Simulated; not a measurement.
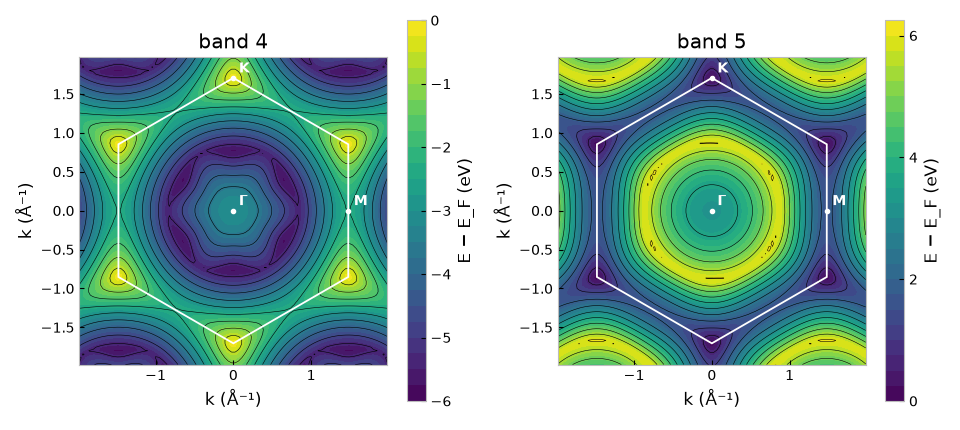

Two bands of one free-standing C layer cut from the bulk crystal (space group of the slab cell P6/mmm) over the plane of the sheet: the highest mostly filled and the lowest mostly empty one.

These are results of DFT PBE, scalar-relativistic, plane waves, PAW; levels and slopes on a dense k mesh at the converged density, not measurements. No spin polarisation. The levels come from a k mesh of 72×72×1 points. The geometry was not relaxed. The cell comes from a database of computed structures, not from a measurement.

Give both levels and their distance at the named points.

```
point  lower band (eV)  upper band (eV)  distance (eV)
    Γ            −3.04             3.19           6.23
    K             0.00             0.00           0.00
    M            −2.38             1.69           4.07
```

Is there a gap?

No gap shows on this mesh: the two bands touch at K, at the Fermi level, so the Fermi surface shrinks to points.

Time and hardware: the run behind this (2 atoms in its input) took 9.1 s of wall time on one thread of Intel Xeon Platinum 8488C (Sapphire Rapids), with a peak memory of 0.57 GiB. The host was shared, and the program was a development build.
